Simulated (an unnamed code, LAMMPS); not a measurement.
**What do other settings change for glassy 68SiO2-14MgO-11ZnO-7BaO (mol %) (75 atoms)?**

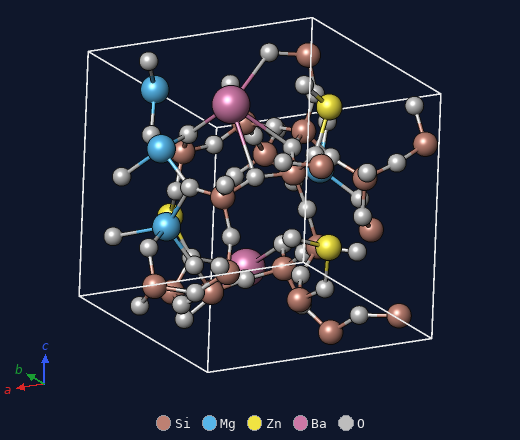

The cell (silicon pink, magnesium blue, zinc yellow, barium pink, oxygen light grey). Some periodic images of atoms are drawn too.

Density of this cell: 2.81 g/cm³. The cell holds 75 atoms: 19 Si, 4 Mg, 3 Zn, 2 Ba and 47 O. Cell: a = 10.307 Å, b = 10.307 Å, c = 10.307 Å, α = 90.0°, β = 90.0°, γ = 90.0°. 75 atoms (19 Si, 4 Mg, 3 Zn, 2 Ba, 47 O) placed at random at 2.81 g/cm³, melted at 4000 K for 10 ps at fixed volume with the Morse and Coulomb pair potential with partial charges (Pedone, Malavasi, Menziani, Cormack and Segre, J. Phys. Chem. B 110, 11780 (2006)). Quenched from 4000 K to 300 K at 25 K/ps and fixed volume, held 5 ps, then minimised at fixed cell.

Geometry: as in the input.

Reference run: Kohn-Sham DFT, PBE, PAW (set soft_2), plane waves (unnamed code), cutoff 420 eV, Γ point, fixed occupations.

| Item | Value |
| --- | --- |
| r.m.s. force component | 0.8057 eV/Å |
| pressure | 1.713 GPa |
| gap (highest filled to lowest empty level) | 2.53 eV |
| SCF cycles | 10 |
| time | 26 s on 4 threads of Arm Neoverse N1, shared host |

**Question.** The same geometry is run again with each of these changes. How far do the results move, and how long does each run take?
- support functions low
- support functions medium
- support functions medium, radius 3.62 Å
- basis.xc_grid = 2 and scf.convergence.dr2_threshold = 1e-11

Differences are against the plane-wave reference (Kohn-Sham DFT, PBE, PAW (set soft_2), plane waves), whose r.m.s. force component is 0.806 eV/Å. Energies are set beside the reference only for runs with its functional, potentials and electron count. Times are for 4 threads of Arm Neoverse N1, shared host. The reference's time includes the DOS, the stress and grids, which some other runs skip.

| run | Δ force, r.m.s. (meV/Å) | share of r.m.s. force (%) | Δ energy (meV/atom) | Δ pressure (GPa) | Δ gap (eV) | cycles | time | host memory (GiB) |
| --- | --- | --- | --- | --- | --- | --- | --- | --- |
| reference | - | - | - | - | - | 10 | 26 s | 1.4 |
| support functions low | 1.05 | 0.131 | -4.99 | - | 9.0e-4 | 14 | 3.5 min | 3.4 |
| support functions medium | 0.758 | 0.0941 | -4.99 | - | 6.0e-4 | 17 | 4.1 min | 3.4 |
| support functions medium, radius 3.62 Å | 0.84 | 0.104 | -4.99 | - | 6.0e-4 | 17 | 3.8 min | 3.3 |
| basis.xc_grid = 2 and scf.convergence.dr2_threshold = 1e-11 | 0.009 | 0.0012 | 0 | 0 | 0 | 15 | 30 s | 1.3 |

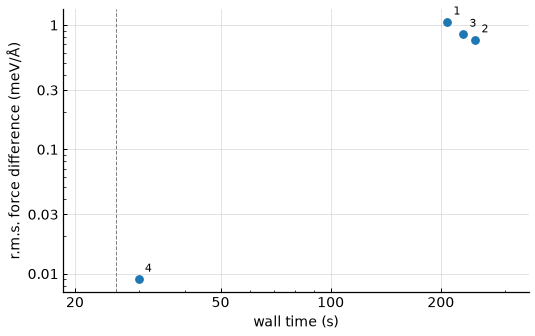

Force difference from the reference against wall time; the dashed line marks the reference's time. Points: 1 support functions low; 2 support functions medium; 3 support functions medium, radius 3.62 Å; 4 basis.xc_grid = 2 and scf.convergence.dr2_threshold = 1e-11.

Among numerical settings the force difference runs from 0.009 meV/Å (basis.xc_grid = 2 and scf.convergence.dr2_threshold = 1e-11) to 1.1 meV/Å (support functions low). At 75 atoms the fastest of the runs at a preset level, support functions low, takes roughly 8.0 times the time of plane waves (whose run also made extra analyses, so the like-for-like ratio is larger), in 14 SCF cycles against 10. Differences between support functions and plane waves include what basis error the plane-wave run still has. 

[Hosts, paths, dates, database ids (printed as entryN), source tags and the programs' standing remarks are cut or masked in the printed files.]
